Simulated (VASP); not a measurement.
# BaSn5: structure and properties in VASP, part 3 of 6

Aim: relax BaSn5 with PBEsol, compute its properties on that cell and hold them against experiment. The start is a computed cell from the Materials Project.

VASP 6.6.1, plane waves and PAW; the level of theory is named at each step.

So far. Step 3 (Second relaxation): It ends with a largest force of 0.002 eV/Å and a pressure of 0.00 GPa. The volume moved by under 0.01 %: the run met its threshold at the first step. Step 4 (Single point with fields (PBEsol)): In this run the pressure is 0.00 GPa, small enough to go on. The relaxed cell has a = 5.361, c = 7.060 Å (conventional setting).

**5. Bands along the symmetry lines (PBEsol)**

Level of this step: PBEsol; plane waves and PAW (Ba_sv, Sn_d) (VASP).

The mesh alone shows little of the dispersion and can miss band extrema, so KPOINTS_OPT adds a path through the symmetry points after the self-consistent cycle.

INCAR reads:

```
SYSTEM = BaSn5
PREC = Accurate
ENCUT = 400
EDIFF = 1E-06
NELM = 100
ISMEAR = 1
SIGMA = 0.2
LREAL = .FALSE.
ALGO = Normal
GGA = PS
NBANDS = 59
LORBIT = 11
LWAVE = .FALSE.
LCHARG = .FALSE.
KPAR = 4
```

POSCAR reads:

```
BaSn5
1.0
    5.3605426925      0.0000000000      0.0000000000
   -2.6802713462      4.6423661498      0.0000000000
    0.0000000000      0.0000000000      7.0599837951
Ba Sn
1 5
Direct
    0.0000000000      0.0000000000      0.5000000000
    0.6666666700      0.3333333300      0.7927131613
    0.0000000000      0.0000000000      0.0000000000
    0.6666666700      0.3333333300      0.2072868387
    0.3333333300      0.6666666700      0.2072868387
    0.3333333300      0.6666666700      0.7927131613
```

KPOINTS reads:

```
Automatic mesh
0
Gamma
6 6 4
0 0 0
```

KPOINTS_OPT reads:

```
Line mode
16
Line-mode
Reciprocal
  0.00000000   0.00000000   0.00000000 GAMMA
  0.50000000   0.00000000   0.00000000 M

  0.50000000   0.00000000   0.00000000 M
  0.33333333   0.33333333   0.00000000 K

  0.33333333   0.33333333   0.00000000 K
  0.00000000   0.00000000   0.00000000 GAMMA

  0.00000000   0.00000000   0.00000000 GAMMA
  0.00000000   0.00000000   0.50000000 A

  0.00000000   0.00000000   0.50000000 A
  0.50000000   0.00000000   0.50000000 L

  0.50000000   0.00000000   0.50000000 L
  0.33333333   0.33333333   0.50000000 H

  0.33333333   0.33333333   0.50000000 H
  0.00000000   0.00000000   0.50000000 A

  0.50000000   0.00000000   0.50000000 L
  0.50000000   0.00000000   0.00000000 M

  0.33333333   0.33333333   0.00000000 K
  0.33333333   0.33333333   0.50000000 H
```

PAW data sets: Ba_sv and Sn_d (PBE family, release 64).

Launch:

```bash
mpirun -np 4 vasp_std
```

Log:

```text
[... set-up lines as in an earlier step ...]
 entering main loop
       N       E                     dE             d eps       ncg     rms          rms(c)
DAV:   1     0.834924831651E+03    0.83492E+03   -0.31312E+04  2666   0.169E+03
DAV:   2     0.111191132394E+03   -0.72373E+03   -0.68767E+03  2486   0.508E+02
DAV:   3    -0.176535697438E+02   -0.12884E+03   -0.12540E+03  2893   0.179E+02
DAV:   4    -0.253816874331E+02   -0.77281E+01   -0.76369E+01  3225   0.472E+01
DAV:   5    -0.257078367559E+02   -0.32615E+00   -0.32549E+00  3612   0.857E+00    0.541E+00
DAV:   6    -0.255527184399E+02    0.15512E+00   -0.21478E-01  3320   0.373E+00    0.296E+00
DAV:   7    -0.255091649658E+02    0.43553E-01   -0.12470E-01  3241   0.252E+00    0.416E-01
DAV:   8    -0.255068061329E+02    0.23588E-02   -0.14557E-02  3129   0.890E-01    0.170E-01
DAV:   9    -0.255068517557E+02   -0.45623E-04   -0.13002E-03  3417   0.190E-01    0.520E-02
DAV:  10    -0.255068554007E+02   -0.36450E-05   -0.70007E-05  3209   0.466E-02    0.173E-02
DAV:  11    -0.255068577915E+02   -0.23908E-05   -0.83457E-06  3046   0.180E-02    0.338E-03
DAV:  12    -0.255068575593E+02    0.23214E-06   -0.57530E-07  1572   0.601E-03
   1 F= -.25506858E+02 E0= -.25504160E+02  d E =-.809222E-02
 Start KPOINTS_OPT (optional k-point list driver)
k-point batch [1-21\144]
       N       E                     dE             ncg
DAV:   1     0.261404226219E+04   -0.19047E+05     2693
DAV:   2    -0.127849161353E+05   -0.15399E+05     2478
DAV:   3    -0.155327298448E+05   -0.27478E+04     2912
DAV:   4    -0.157015075132E+05   -0.16878E+03     3220
DAV:   5    -0.157085583352E+05   -0.70508E+01     3465
DAV:   6    -0.157087009170E+05   -0.14258E+00     3328
DAV:   7    -0.157087043476E+05   -0.34306E-02     3513
DAV:   8    -0.157087044139E+05   -0.66324E-04     3346
DAV:   9    -0.157087044154E+05   -0.14180E-05     2057
DAV:  10    -0.157087044157E+05   -0.30866E-06     1670
[...]
k-point batch [127-144\144]
       N       E                     dE             ncg
DAV:   1     0.687434231089E+04   -0.29501E+05     2332
DAV:   2    -0.627537516514E+04   -0.13150E+05     2124
DAV:   3    -0.864621870240E+04   -0.23708E+04     2436
DAV:   4    -0.878854352459E+04   -0.14232E+03     2848
DAV:   5    -0.879425713140E+04   -0.57136E+01     3200
DAV:   6    -0.879432814252E+04   -0.71011E-01     2930
DAV:   7    -0.879433030968E+04   -0.21672E-02     3149
DAV:   8    -0.879433034688E+04   -0.37195E-04     2890
DAV:   9    -0.879433034792E+04   -0.10417E-05     1802
DAV:  10    -0.879433034817E+04   -0.25112E-06     1544
```

Wall time 1.8 min (4 MPI ranks of Intel Xeon 6975P-C (Granite Rapids), shared host); peak memory 1.4 GiB.

OUTCAR, selected parts (step 5):

```text
   k-points           NKPTS =     21   k-points in BZ     NKDIM =     21   number of bands    NBANDS=     59

   NELECT =      80.0000    total number of electrons

 E-fermi :   6.7624

 k-point     1 :       0.0000    0.0000    0.0000
  band No.  band energies     occupation
    ...
     37       4.0530      2.00000
     38       5.0791      2.00000
     39       5.0791      2.00000
     40       6.0288      2.00000
     41       6.0288      2.00000
     42       6.8926      0.11674
     43       7.2727     -0.00183
     44       7.2727     -0.00183
     45       7.4947     -0.00000
     46       9.0375     -0.00000
    ...

  Total        0.0108315      0.0108315     -0.0152462      0.0000000      0.0000000      0.0000000
  in kB        0.0987755      0.0987755     -0.1390339      0.0000000      0.0000000      0.0000000
  external PRESSURE =       0.0195057 kB  Pullay stress =       0.0000000 kB

 POSITION                                       TOTAL-FORCE (eV/Angst)
 -----------------------------------------------------------------------------------
      0.00000      0.00000      3.52999        -0.000000      0.000000      0.000000
      2.68027      1.54746      5.59654         0.000000     -0.000000     -0.002392
      0.00000      0.00000      0.00000        -0.000000      0.000000      0.000000
      2.68027      1.54746      1.46344        -0.000000     -0.000000      0.002392
     -0.00000      3.09491      1.46344         0.000000      0.000000      0.002392
     -0.00000      3.09491      5.59654         0.000000      0.000000     -0.002392
 -----------------------------------------------------------------------------------
    total drift:                               -0.000000      0.000000      0.000000

  FREE ENERGIE OF THE ION-ELECTRON SYSTEM (eV)
  ---------------------------------------------------
  free  energy   TOTEN  =       -25.5068575593 eV

  energy  without entropy=      -25.4987653417  energy(sigma->0) =      -25.50416015

[... 12 parts as in an earlier step ...]

[... 4 further parts left out ...]
```

Spin-orbit coupling is off here; with elements this heavy it splits and shifts levels by tenths of an eV or more.

This step gave:

```
bands    : 59
pressure : 0.001951 GPa
```

The electronic bands at the labelled points (eV, zero at the Fermi level; # counts the bands kept):

```
    point     #8     #9    #10    #11    #12    #13   #14   #15
        Γ  -2.71  -1.68  -1.68  -0.73  -0.73   0.13  0.51  0.51
        M  -2.20  -2.05  -1.00   0.51   1.93   2.02  2.13  2.92
        K  -2.49  -1.72  -0.39  -0.39   1.70   1.70  2.28  2.66
        Γ  -2.71  -1.68  -1.68  -0.73  -0.73   0.13  0.51  0.51
        A  -1.98  -1.98  -1.61  -1.59  -1.59  -1.47  1.03  1.93
        L  -1.76  -1.75  -0.28   0.96   1.17   1.49  1.71  2.13
        H  -1.14  -1.14  -0.56  -0.56   0.63   0.63  0.66  2.44
        A  -1.98  -1.98  -1.61  -1.59  -1.59  -1.47  1.03  1.93
jump to L  -1.76  -1.75  -0.28   0.96   1.17   1.49  1.71  2.13
        M  -2.20  -2.05  -1.00   0.51   1.93   2.02  2.13  2.92
jump to K  -2.49  -1.72  -0.39  -0.39   1.70   1.70  2.28  2.66
        H  -1.14  -1.14  -0.56  -0.56   0.63   0.63  0.66  2.44
```

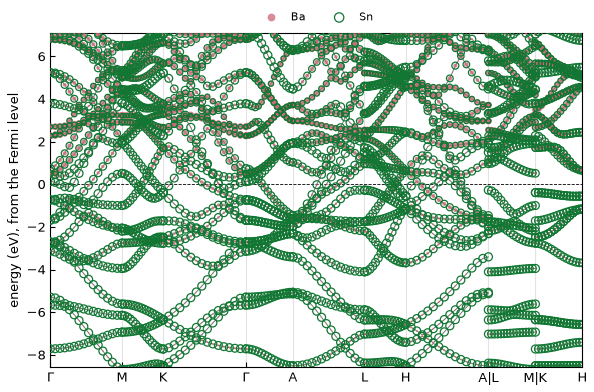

Electronic bands along the path; dots are coloured as in the legend, and their area grows with the weight.

There is no gap at this level.

**6. Total and projected DOS (PBEsol)**

Here the states are counted by energy and projected on the atoms. The mesh is finer than in the run before.

Edit INCAR of step 5 so:

```diff
@@ -5,3 +5,3 @@
 NELM = 100
-ISMEAR = 1
+ISMEAR = -5
 SIGMA = 0.2
@@ -15 +15,2 @@
 KPAR = 4
+NEDOS = 2001
```

POSCAR is that of step 5.

KPOINTS reads:

```
Automatic mesh
0
Gamma
9 9 6
0 0 0
```

Launch:

```bash
mpirun -np 4 vasp_std
```

Log:

```text
[... set-up lines as in an earlier step ...]
 entering main loop
       N       E                     dE             d eps       ncg     rms          rms(c)
DAV:   1     0.839579061365E+03    0.83958E+03   -0.31208E+04  6199   0.169E+03
DAV:   2     0.113235994668E+03   -0.72634E+03   -0.68948E+03  5664   0.506E+02
DAV:   3    -0.174519919706E+02   -0.13069E+03   -0.12730E+03  6563   0.181E+02
DAV:   4    -0.254046777783E+02   -0.79527E+01   -0.78725E+01  7392   0.480E+01
DAV:   5    -0.257401643481E+02   -0.33549E+00   -0.33535E+00  8269   0.874E+00    0.540E+00
DAV:   6    -0.255816273998E+02    0.15854E+00   -0.21478E-01  7463   0.398E+00    0.296E+00
DAV:   7    -0.255395958811E+02    0.42032E-01   -0.14563E-01  7424   0.274E+00    0.417E-01
DAV:   8    -0.255364848419E+02    0.31110E-02   -0.18693E-02  6865   0.101E+00    0.193E-01
DAV:   9    -0.255365870723E+02   -0.10223E-03   -0.14285E-03  8408   0.241E-01    0.624E-02
DAV:  10    -0.255365701877E+02    0.16885E-04   -0.15985E-04  7433   0.112E-01    0.192E-02
DAV:  11    -0.255365675295E+02    0.26582E-05   -0.17348E-05  6736   0.317E-02    0.577E-03
DAV:  12    -0.255365675099E+02    0.19605E-07   -0.12540E-06  3611   0.102E-02
   1 F= -.25536568E+02 E0= -.25536568E+02  d E =0.000000E+00
 -----------------------------------------------------------------------------
|                                                                             |
|           W    W    AA    RRRRR   N    N  II  N    N   GGGG   !!!           |
|           W    W   A  A   R    R  NN   N  II  NN   N  G    G  !!!           |
|           W    W  A    A  R    R  N N  N  II  N N  N  G       !!!           |
|           W WW W  AAAAAA  RRRRR   N  N N  II  N  N N  G  GGG   !            |
|           WW  WW  A    A  R   R   N   NN  II  N   NN  G    G                |
|           W    W  A    A  R    R  N    N  II  N    N   GGGG   !!!           |
|                                                                             |
|     Tetrahedron method does not include variations of the Fermi             |
|     occupations, so forces and stress will be inaccurate. We suggest        |
|     using a different smearing scheme ISMEAR = 1 or 2 for metals in         |
|     relaxations.                                                            |
|                                                                             |
 -----------------------------------------------------------------------------
```

Wall time 34 s (4 MPI ranks); peak memory 1.6 GiB; 2.2 min of CPU time.

Parts of OUTCAR (step 6):

```text
   k-points           NKPTS =     48   k-points in BZ     NKDIM =     48   number of bands    NBANDS=     59

   NELECT =      80.0000    total number of electrons

 E-fermi :   6.8438

 k-point     1 :       0.0000    0.0000    0.0000
  band No.  band energies     occupation
    ...
     38       5.0474      2.00000
     39       5.0474      2.00000
     40       6.0340      2.00000
     41       6.0340      2.00000
     42       6.9046      1.62319
     43       7.2762      0.00000
     44       7.2762      0.00000
     45       7.4696      0.00000
     46       9.0470      0.00000
     47       9.0470      0.00000
    ...

  Total       -0.4689526     -0.4689526      0.7845784     -0.0000000     -0.0000000      0.0000000
  in kB       -4.2764917     -4.2764917      7.1547600     -0.0000000     -0.0000000      0.0000000
  external PRESSURE =      -0.4660745 kB  Pullay stress =       0.0000000 kB

 POSITION                                       TOTAL-FORCE (eV/Angst)
 -----------------------------------------------------------------------------------
      0.00000      0.00000      3.52999         0.000000     -0.000000      0.000000
      2.68027      1.54746      5.59654         0.000000      0.000000     -0.130584
      0.00000      0.00000      0.00000         0.000000     -0.000000      0.000000
      2.68027      1.54746      1.46344        -0.000000      0.000000      0.130584
     -0.00000      3.09491      1.46344        -0.000000      0.000000      0.130584
     -0.00000      3.09491      5.59654        -0.000000     -0.000000     -0.130584
 -----------------------------------------------------------------------------------
    total drift:                               -0.000000      0.000000      0.000000

  FREE ENERGIE OF THE ION-ELECTRON SYSTEM (eV)
  ---------------------------------------------------
  free  energy   TOTEN  =       -25.5365675099 eV

  energy  without entropy=      -25.5365675099  energy(sigma->0) =      -25.53656751

[... 6 parts as in an earlier step ...]

[... 10 further parts left out ...]
```

On this mesh force components of up to 0.13 eV/Å appear, so the relaxed positions are not converged with the sampling. With tetrahedra the forces and stress of a metal are not exact derivatives of the energy.

Numbers from this step:

| Item | Value |
| --- | --- |
| irreducible k-points | 48 |
| free energy (TOTEN) | -25.54 eV |
| Fermi energy | 6.844 eV |
| pressure | -0.04661 GPa |
| DOS at the Fermi level | 2.336 states/eV/cell |

The density of states has structure finer than the step of the table below, so its rows give means over 1 eV, whole bins alone (the curve runs from -12.0 to 3.55 eV). Peaks (eV: height): total -1.7: 6.19, 2.1: 5.00, 2.4: 6.38, 3.2: 5.70; Sn p -2.7: 1.81, -1.7: 2.34, -0.8: 1.67, 2.4: 1.55; Sn s -8.3: 1.15, -7.8: 1.43, -7.2: 2.34, -6.3: 1.78; Ba d -1.7: 0.229, 3.0: 1.16; Sn d -7.2: 0.0482, -1.7: 0.137, -0.8: 0.123, 3.2: 0.325.

States under -12.0 eV and over 3.5 eV are left out. Density of states against energy, zero at the Fermi level; means over each step; values in states/eV/cell:

```
energy (eV)  total     Sn p    Sn s     Ba d     Sn d     Ba p     Ba s
        -11  0.149  0.00324  0.0781   6.5e-5   8.7e-5  0.00391   4.9e-4
        -10   1.09   0.0446   0.560  0.00101  0.00199   0.0357  0.00177
         -9  0.867   0.0557   0.442  0.00178  0.00351   0.0158   7.0e-4
         -8   1.92    0.117    1.01  0.00423   0.0161   0.0338  0.00521
         -7   2.43    0.142    1.34   0.0116   0.0288   0.0401  0.00214
         -6   2.50    0.149    1.46   0.0161   0.0283   0.0172  0.00189
         -5  0.687   0.0609   0.387  0.00579  0.00534  0.00324   3.1e-4
         -4   1.25    0.394   0.218   0.0119   0.0110  0.00552  0.00526
         -3   2.84     1.04   0.178   0.0347   0.0381   0.0324   0.0191
         -2   3.89     1.47   0.186    0.121   0.0743   0.0415  0.00804
         -1   3.01     1.11   0.205    0.113   0.0795   0.0201  0.00664
          0   2.56    0.910   0.216    0.105   0.0835   0.0110  0.00889
          1   3.25     1.04   0.244    0.203    0.139   0.0153   0.0230
          2   4.60     1.23   0.311    0.576    0.203   0.0300   0.0332
          3   5.16     1.19   0.171     1.02    0.269   0.0324   0.0329
```

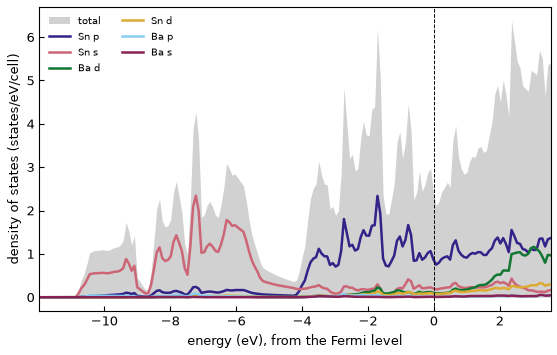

Density of states, plotted against energy.

Force by atom:

```
atom  x (eV/Å)  y (eV/Å)  z (eV/Å)   size
 Ba1     0.000     0.000     0.000  0.000
 Sn2     0.000     0.000    -0.131  0.131
 Sn3     0.000     0.000     0.000  0.000
 Sn4     0.000     0.000     0.131  0.131
 Sn5     0.000     0.000     0.131  0.131
 Sn6     0.000     0.000    -0.131  0.131
```

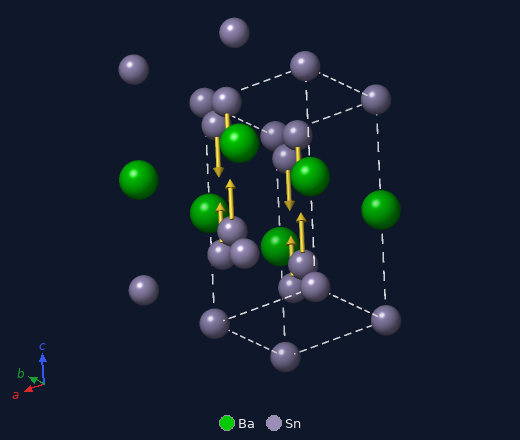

Force as arrows, the longest 0.131 eV/Å. 1×2×1 cells are drawn. Some periodic images of atoms are drawn too.

The finer mesh and the other smearing move the Fermi level by +0.08 eV from the 6×6×4 run, one measure of the sampling error in the zero of the bands above. Of the states within 0.3 eV of the Fermi level, the largest shares in the PAW spheres are Sn p 36 % and Sn s 8 %. The rest lies in smaller channels or between the spheres.

(Part 3 of 6 ends here.)

[Lines on the potential files, build, host, timing and source positions are cut from VASP's logs without a mark.]

[Logs are printed without paths, hosts, clocks, repeated set-up lines and the standing remarks that a program may print on its own settings, such as how far it seeks lower states.]

[Hosts, paths, dates, database ids (printed as entryN), source tags and the programs' standing remarks are cut or masked in the printed files.]

[A measured line is paired with the nearest computed mode of its activity, which favours agreement.]

[In band tables of VASP the shares of atoms and orbitals are scaled to a sum of 1 inside the atoms' spheres.]
